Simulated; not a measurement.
# What TiPd (Pm-3m) distorts into, part 2 of 3

Aim: this structure of TiPd (Pm-3m) is to be tested for unstable modes, and one is followed downhill.

DFT PBEsol, scalar-relativistic, plane waves, PAW; PAW set soft_1.

So far, highest frequency on the path or at a solved wavevector (cm⁻¹): step 2 (response at finite wavevector) 246. Also lowest frequency on the path (cm⁻¹): step 2 -89.0.

**5. Energy along the mode, all amplitudes (two of the runs are shown above)**

An imaginary frequency means negative curvature, so the energy should fall and then rise again as anharmonic terms take over.

This step gave:

```
depth at the lowest point sampled  : 9.089 meV/atom
largest atomic shift at that point : 0.14 Å
```

Table of energy from the parent by largest atomic shift:

| largest atomic shift (Å) | energy from the parent (meV/atom) |
| --- | --- |
| 0.000 | 0 |
| 0.040 | -1.23 |
| 0.080 | -4.33 |
| 0.140 | -9.09 |
| 0.220 | -5.03 |
| 0.320 | 35.7 |

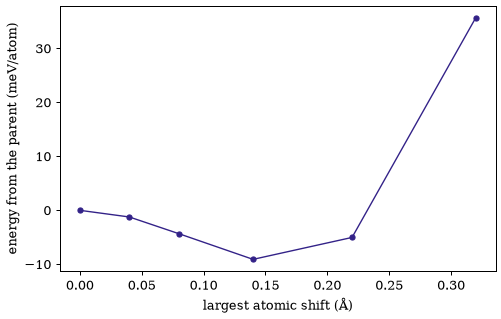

Energy from the parent against largest atomic shift.

Displacement at unit largest shift by atom:

| atom | x (Å) | y (Å) | z (Å) | size |
| --- | --- | --- | --- | --- |
| Ti1 | 0.000 | -0.460 | -0.460 | 0.651 |
| Ti2 | 0.000 | 0.460 | 0.460 | 0.651 |
| Pd3 | 0.000 | -0.707 | -0.707 | 1.000 |
| Pd4 | 0.000 | 0.707 | 0.707 | 1.000 |

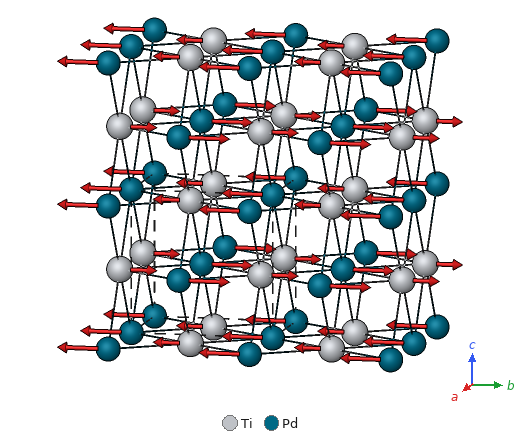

Displacement at unit largest shift as arrows, the longest 1.000 Å. 2×2×2 cells are drawn. Some periodic images of atoms are drawn too.

The lowest of the steps tried is at 0.14 Å, 9.09 meV/atom below the parent; the bottom of the well need not coincide with a step.

**6. Relaxation from the frozen mode**

Starting from the lowest point found, all atoms and the cell are let go, so that strain and other modes of the same symmetry can join in.

File input.yaml:

```yaml
crystal:
  lattice:
    - [-3.1319259469, 0.0, 0.0]
    - [0.0, -3.1319259469, -3.1319259469]
    - [0.0, -3.1319259469, 3.1319259469]
  atoms:
    - { symbol: Ti, position: [0.5, 0.0205581288, 0.5] }
    - { symbol: Ti, position: [0.5, 0.4794418712, 0.0] }
    - { symbol: Pd, position: [1.0, 0.5316083302, 0.5] }
    - { symbol: Pd, position: [1.0, -0.0316083302, 0.0] }
kpoints:
  mp_grid: { grid: [14, 10, 10] }
hamiltonian:
  xc: pbesol
  pseudopotentials: { kind: paw, paw: { folder: soft_1 }, xc_functional: pbe }
scf:
  occupations: { method: methfessel_paxton, width: 0.2 }
output:
  forces: true
  stress: true
  eigenvalues: true
relax:
  adjacent_minimum: "off"
  f_tol: 0.002
  max_steps: 120
  cell: { stress_tol: 0.03 }
```

On the command line:

```
> dft run input.yaml --threads 4 --pin off --max-ram 10240MiB --backend cpu --events-out ev --progress --plain --runs-dir out
```

Numbers of over 12 decimals in the logs are rounded to 6 here.

Output:

```text
[...]
Crystal: 4 atoms, lattice volume = 61.442 Å³
Basis set: ecut = 420 eV, 1195 PW (Γ), exchange–correlation on 48×60×60 points (8 copies of the dense FFT grid, shifted against one another)
Bands: 36, of which v1, the nominal top of the filled ones, is band 30 counted from 1 (29 counted from 0)
Symmetry: 8 space group operations
[...]
k-points: 288 of 1400
[...]
SCF iter   1: F=—  HF=-18793.304883 eV  |F-HF|=—  |Δ(HF+E_count)|=         —  Δρ=6.40e-1  dr2=4.24e2  ethr=3.10e-3  ⟨swp⟩=5.2  Hψ=69568  notcnv=0
[...]
SCF iter  11: F=-18763.170537 eV  HF=-18763.170537 eV  |F-HF|=9.09e-11  |Δ(HF+E_count)|=   1.14e-8  S|Δr|=    0.00e0  Δρ=6.78e-7  dr2=2.19e-10  ethr=1.67e-10  ⟨swp⟩=9.6  Hψ=38753  notcnv=0
SCF 1 converged in 11 iterations: F = -18763.170537 eV  dr2 = 2.19e-10
[...]
relax step   1: F+E_penalty+E_count = -18763.17053688 eV  Δ(F+E_penalty+E_count) = +0.000e0 eV  max|allowed force component| = 6.337e-2 eV/Å  Δτ_max = 0.0000 Å  P = -0.267 GPa  Ω = 61.442 Å³  (11 SCF iters, dr2 threshold 1.00e-7 eV, accepted)
Crystal: 4 atoms, lattice volume = 61.165 Å³
Basis set: ecut = 420 eV, 1199 PW (Γ), exchange–correlation on 48×60×60 points (8 copies of the dense FFT grid, shifted against one another)
Bands: 42, of which v1, the nominal top of the filled ones, is band 30 counted from 1 (29 counted from 0)
[...]
SCF iter   6: F=-18763.241087 eV  HF=-18763.241087 eV  |F-HF|=2.62e-7  |Δ(HF+E_count)|=   1.26e-6  S|Δr|=    0.00e0  Δρ=2.70e-5  dr2=3.96e-7  ethr=6.67e-10  ⟨swp⟩=4.0  Hψ=49382  notcnv=0
SCF 2 converged in 6 iterations: F = -18763.241087 eV  dr2 = 3.96e-7
relax step   2: F+E_penalty+E_count = -18763.24108688 eV  Δ(F+E_penalty+E_count) = -7.055e-2 eV  max|allowed force component| = 1.093e-1 eV/Å  Δτ_max = 0.0345 Å  P = +0.023 GPa  Ω = 61.165 Å³  energy of the carried Pulay correction = +7.786e-5 eV  (6 SCF iters, dr2 threshold 4.00e-7 eV, accepted)
Crystal: 4 atoms, lattice volume = 60.586 Å³
Basis set: ecut = 420 eV, 1197 PW (Γ), exchange–correlation on 48×60×60 points (8 copies of the dense FFT grid, shifted against one another)
[...]
SCF iter   7: F=-18763.411914 eV  HF=-18763.411914 eV  |F-HF|=2.09e-8  |Δ(HF+E_count)|=   2.89e-7  S|Δr|=    0.00e0  Δρ=1.35e-5  dr2=9.02e-8  ethr=6.67e-10  ⟨swp⟩=7.3  Hψ=51259  notcnv=0
SCF 3 converged in 7 iterations: F = -18763.411914 eV  dr2 = 9.02e-8
relax step   3: F+E_penalty+E_count = -18763.41191374 eV  Δ(F+E_penalty+E_count) = -1.708e-1 eV  max|allowed force component| = 1.334e-1 eV/Å  Δτ_max = 0.0677 Å  P = +0.318 GPa  Ω = 60.586 Å³  energy of the carried Pulay correction = +2.417e-4 eV  (7 SCF iters, dr2 threshold 4.00e-7 eV, accepted)
[... from here on, the SCF cycles and remarks between the steps are left out ...]
relax step   4: F+E_penalty+E_count = -18763.49582406 eV  Δ(F+E_penalty+E_count) = -8.391e-2 eV  max|allowed force component| = 2.944e-2 eV/Å  Δτ_max = 0.0470 Å  P = -0.103 GPa  Ω = 60.394 Å³  energy of the carried Pulay correction = +2.965e-4 eV  (7 SCF iters, dr2 threshold 4.00e-7 eV, accepted)
relax step   5: F+E_penalty+E_count = -18763.49633453 eV  Δ(F+E_penalty+E_count) = -5.105e-4 eV  max|allowed force component| = 2.418e-2 eV/Å  Δτ_max = 0.0067 Å  P = +0.424 GPa  Ω = 60.168 Å³  energy of the carried Pulay correction = +3.611e-4 eV  (6 SCF iters, dr2 threshold 4.00e-7 eV, accepted)
relax step   6: F+E_penalty+E_count = -18763.49695973 eV  Δ(F+E_penalty+E_count) = -6.252e-4 eV  max|allowed force component| = 1.053e-2 eV/Å  Δτ_max = 0.0026 Å  P = -0.128 GPa  Ω = 60.355 Å³  energy of the carried Pulay correction = +3.077e-4 eV  (5 SCF iters, dr2 threshold 4.00e-7 eV, accepted)
relax step   7: F+E_penalty+E_count = -18763.49700554 eV  Δ(F+E_penalty+E_count) = -4.581e-5 eV  max|allowed force component| = 2.396e-3 eV/Å  Δτ_max = 0.0019 Å  P = +0.005 GPa  Ω = 60.320 Å³  energy of the carried Pulay correction = +3.177e-4 eV  (5 SCF iters, dr2 threshold 6.81e-8 eV, accepted)
relax step   8: F+E_penalty+E_count = -18763.49700967 eV  Δ(F+E_penalty+E_count) = -4.136e-6 eV  max|allowed force component| = 2.028e-4 eV/Å  Δτ_max = 0.0006 Å  P = +0.009 GPa  Ω = 60.315 Å³  energy of the carried Pulay correction = +3.189e-4 eV  (6 SCF iters, dr2 threshold 3.59e-10 eV, accepted)
relax step   9: F+E_penalty+E_count = -18763.49746028 eV  Δ(F+E_penalty+E_count) = -4.506e-4 eV  max|allowed force component| = 2.008e-4 eV/Å  Δτ_max = 0.0000 Å  P = +0.065 GPa  Ω = 60.315 Å³  stress off target by 1.52e-1 GPa  SCF on the basis re-selected at this cell (its energy is not comparable with the rows above)  (6 SCF iters)
relax step  10: F+E_penalty+E_count = -18763.49746592 eV  Δ(F+E_penalty+E_count) = -5.645e-6 eV  max|allowed force component| = 9.320e-4 eV/Å  Δτ_max = 0.0003 Å  P = -0.035 GPa  Ω = 60.352 Å³  energy of the carried Pulay correction = -9.696e-6 eV  (5 SCF iters, dr2 threshold 5.75e-8 eV, accepted)
relax step  11: F+E_penalty+E_count = -18763.49747254 eV  Δ(F+E_penalty+E_count) = -6.619e-6 eV  max|allowed force component| = 4.305e-4 eV/Å  Δτ_max = 0.0001 Å  P = -0.004 GPa  Ω = 60.341 Å³  energy of the carried Pulay correction = -6.315e-6 eV  (4 SCF iters, dr2 threshold 9.55e-9 eV, accepted)
[...]
SCF iter   5: F=-18763.497478 eV  HF=-18763.497478 eV  |F-HF|=0.00e0  |Δ(HF+E_count)|=  1.82e-11  S|Δr|=    0.00e0  Δρ=4.44e-8  dr2=4.68e-13  ethr=1.00e-12  ⟨swp⟩=5.3  Hψ=42456  notcnv=0
SCF 12 converged in 5 iterations: F = -18763.497478 eV  dr2 = 4.68e-13
relax step  12: F+E_penalty+E_count = -18763.49747840 eV  Δ(F+E_penalty+E_count) = -5.859e-6 eV  max|allowed force component| = 3.786e-4 eV/Å  Δτ_max = 0.0000 Å  P = -0.004 GPa  Ω = 60.341 Å³  stress off target by 1.02e-2 GPa  SCF on the basis re-selected at this cell (its energy is not comparable with the rows above)  (5 SCF iters)
[...]
SCF converged after 5 iterations
[...]
Free energy (F): -18763.497478 eV
[...]
Internal energy: -18763.498344 eV  (E = F + TS)
E sigma→0 (E₀):  -18763.497695 eV
Entropy (-TS):   0.000866 eV (0.216 meV/atom)
Fermi energy:    17.804343 eV
[...]
--- Forces (eV/Å), atoms counted from 1 ---
  atom   1  Ti    -0.00000000    -0.00037858    -0.00037858
  atom   2  Ti     0.00000000     0.00037858     0.00037858
  atom   3  Pd     0.00000000     0.00020699     0.00020699
  atom   4  Pd    -0.00000000    -0.00020699    -0.00020699
  max |Σ_I F_I| component: 0.00e0 eV/Å
--- Stress (GPa, compression-positive) ---
       -0.002017      -0.000000       0.000000
       -0.000000      -0.004438       0.005789
        0.000000       0.005789      -0.004438
  P = ⅓ Tr σ = -0.0036 GPa (-0.036 kbar)
--- Band table (eV; the first three rows and the last of 288) ---
  k-point 0: bands = [... 26 lower, 15.4034, 15.9490, 17.0854, 17.5378, 17.7255, 18.0848, 18.2975, 19.7533, ... 8 higher]
  k-point 1: bands = [... 26 lower, 15.4376, 15.9302, 17.3043, 17.4954, 17.5057, 18.0448, 18.3374, 19.8035, ... 8 higher]
  k-point 2: bands = [... 26 lower, 15.5115, 15.8085, 17.0396, 17.4214, 17.7542, 17.9444, 18.4396, 19.9103, ... 8 higher]
  k-point 287: bands = [... 26 lower, 17.8511, 17.8511, 18.7224, 18.7224, 18.9222, 18.9222, 19.1493, 19.1493, ... 8 higher]
--- Relaxed structure (10 steps of the walk, 10 accepted, 2 SCFs on fresh bases) ---
  F+E_penalty+E_count = -18763.49747840 eV   max|allowed force component| = 3.786e-4 eV/Å   (the final SCF, on the basis selected at the relaxed cell)
  cell:  # Å, volume = 60.3406 Å³
    - [-2.751013, 0, 0]
    - [0, -3.420232, -3.420232]
    - [0, -3.206500, 3.206500]
  atoms:
    - { symbol: Ti, position: [0.5, 0.048743, 0.500000] }
    - { symbol: Ti, position: [0.5, 0.451257, 0.0] }
    - { symbol: Pd, position: [1.0, 0.563335, 0.5] }
    - { symbol: Pd, position: [1.0, -0.063335, 0.0] }
```

Run time: 1.9 min. Hardware: 4 threads of Arm Neoverse V1, shared host; peak memory 0.81 GiB; 7.4 min of CPU time.

The steps of the relaxation:

| step | energy less that of the first step (eV) | largest force component (eV/Å) | pressure (GPa) | volume (Å³) |
| --- | --- | --- | --- | --- |
| 1 | 0.0000 | 0.0634 | -0.27 | 61.44 |
| 2 | -0.0705 | 0.1093 | 0.02 | 61.16 |
| 3 | -0.2414 | 0.1334 | 0.32 | 60.59 |
| 4 | -0.3253 | 0.0294 | -0.10 | 60.39 |
| 5 | -0.3258 | 0.0242 | 0.42 | 60.17 |
| 6 | -0.3264 | 0.0105 | -0.13 | 60.35 |
| 7 | -0.3265 | 0.0024 | 0.01 | 60.32 |
| 8 | -0.3265 | 0.0002 | 0.01 | 60.32 |
| 9* | -0.3269 | 0.0002 | 0.07 | 60.32 |
| 10 | -0.3269 | 0.0009 | -0.04 | 60.35 |
| 11 | -0.3269 | 0.0004 | 0.00 | 60.34 |
| 12* | -0.3269 | 0.0004 | 0.00 | 60.34 |

Relaxation steps marked * repeat the geometry before them on a plane-wave basis chosen anew for their cell, so energy and pressure can jump there.

Forces are held to the 8 operations that the run works with; a distortion that breaks them can't arise in this run.

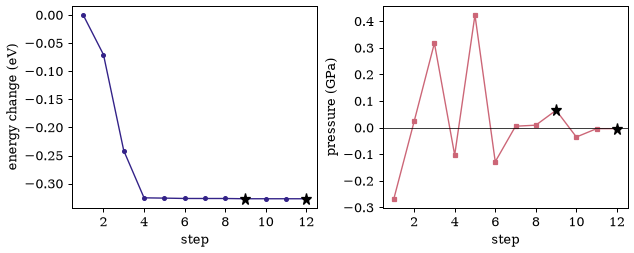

Energy and pressure along the relaxation. Stars mark steps on a basis chosen anew.

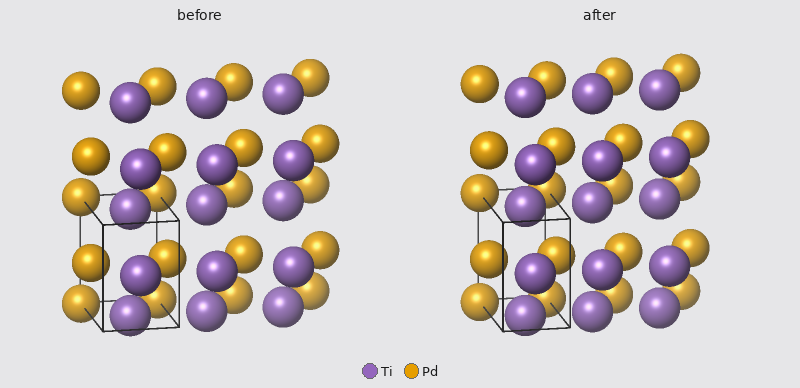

The structure before and after the relaxation, drawn at the same scale.

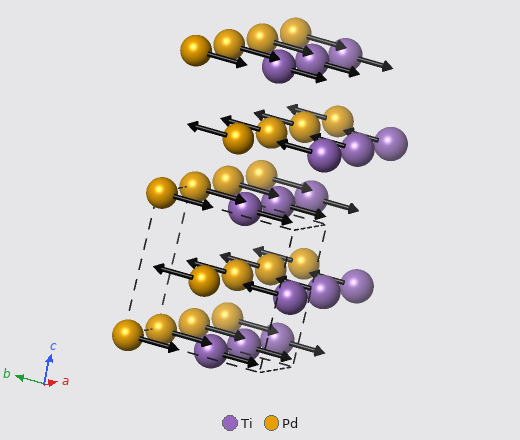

Displacements in the relaxation, exaggerated, measured against the changing cell; the longest in the cell stands for 0.15 Å. 3×1×2 cells are drawn. Some periodic images of atoms are drawn too.

| cell as run | before | after | change |
| --- | --- | --- | --- |
| a (Å) | 3.132 | 2.751 | -12.2 % |
| b (Å) | 4.429 | 4.837 | +9.2 % |
| c (Å) | 4.429 | 4.535 | +2.4 % |
| volume (Å³/atom) | 15.36 | 15.09 | -1.8 % |

The atoms that moved most (Å, as changes of fractional coordinates times the final cell):

| atom | dx | dy | dz | length |
| --- | --- | --- | --- | --- |
| Pd3 | 0.000 | -0.109 | -0.109 | 0.153 |
| Pd4 | 0.000 | 0.109 | 0.109 | 0.153 |
| Ti2 | 0.000 | 0.096 | 0.096 | 0.136 |
| Ti1 | 0.000 | -0.096 | -0.096 | 0.136 |

Final coordinates:

```xyz
4
Lattice="-2.7510 0.0000 0.0000 0.0000 -3.4202 -3.4202 0.0000 -3.2065 3.2065" Properties=species:S:1:pos:R:3 pbc="T T T"
Ti   -1.3755   -1.7700    1.4365
Ti   -1.3755   -1.5434   -1.5434
Pd   -2.7510   -3.5300   -0.3235
Pd   -2.7510    0.2166    0.2166
```

Numbers from this step:

```
pressure        : -0.003631 GPa
volume per atom : 15.09 Å³
```

The distorted start has space group Pmma; the relaxation ends in Pmma.

**7. The new phase in its own primitive cell**

The relaxed structure is symmetrised, reduced to its primitive cell and relaxed tightly, as its phonons need.

input.yaml, the sections that differ from step 6:

```yaml
crystal:
  lattice:
    - [4.5346752245, 0.0, 0.0]
    - [0.0, 2.751013443, 0.0]
    - [0.0, 0.0, 4.836938464]
  atoms:
    - { symbol: Ti, position: [0.25, 0.5, 0.798742526] }
    - { symbol: Ti, position: [0.75, 0.5, 0.201257474] }
    - { symbol: Pd, position: [0.25, 0.0, 0.3133354957] }
    - { symbol: Pd, position: [0.75, 0.0, 0.6866645043] }
kpoints:
  mp_grid: { grid: [10, 16, 10] }
relax:
  adjacent_minimum: "off"
  f_tol: 0.001
  max_steps: 60
  cell: { stress_tol: 0.01 }
# hamiltonian, scf, output: as in step 6
```

Output:

```text
[...]
Crystal: 4 atoms, lattice volume = 60.341 Å³
Basis set: ecut = 420 eV, 1179 PW (Γ), exchange–correlation on 64×40×72 points (8 copies of the dense FFT grid, shifted against one another)
Bands: 36, of which v1, the nominal top of the filled ones, is band 30 counted from 1 (29 counted from 0)
Symmetry: 8 space group operations
[...]
k-points: 324 of 1600
[...]
--- Relaxed structure (2 steps of the walk, 2 accepted, 1 SCFs on fresh bases) ---
[...]
cell:  # Å, volume = 60.3372 Å³
    - [4.534541, 0.0, 0.0]
    - [0.0, 2.751032, 0.0]
    - [0.0, 0.0, 4.836779]
  atoms:
    - { symbol: Ti, position: [0.25, 0.5, 0.798777] }
    - { symbol: Ti, position: [0.750000, 0.5, 0.201223] }
    - { symbol: Pd, position: [0.25, 0.0, 0.313416] }
    - { symbol: Pd, position: [0.750000, 0.0, 0.686584] }
[key lines of the parts left out:]
SCF converged after 4 iterations
Free energy (F): -18763.499036 eV
Fermi energy:    17.804228 eV
P = ⅓ Tr σ = 0.0042 GPa (0.042 kbar)
```

Wall time 29 s (4 threads); peak memory 0.79 GiB.

Little changed from the start: no atom moved by 0.005 Å and no cell edge by 0.1 %.

Numbers from this step:

- pressure: 0.004202 GPa
- volume per atom: 15.08 Å³

The largest force component left is 0.84 meV/Å and the pressure is 0.004 GPa, within the tolerances set. The cell now holds 15.08 Å³/atom.

(Part 2 of 3 ends here.)

[Logs are printed without paths, hosts, clocks, repeated set-up lines and the standing remarks that a program may print on its own settings, such as how far it seeks lower states.]

[Hosts, paths, dates, database ids (printed as entryN), source tags and the programs' standing remarks are cut or masked in the printed files.]
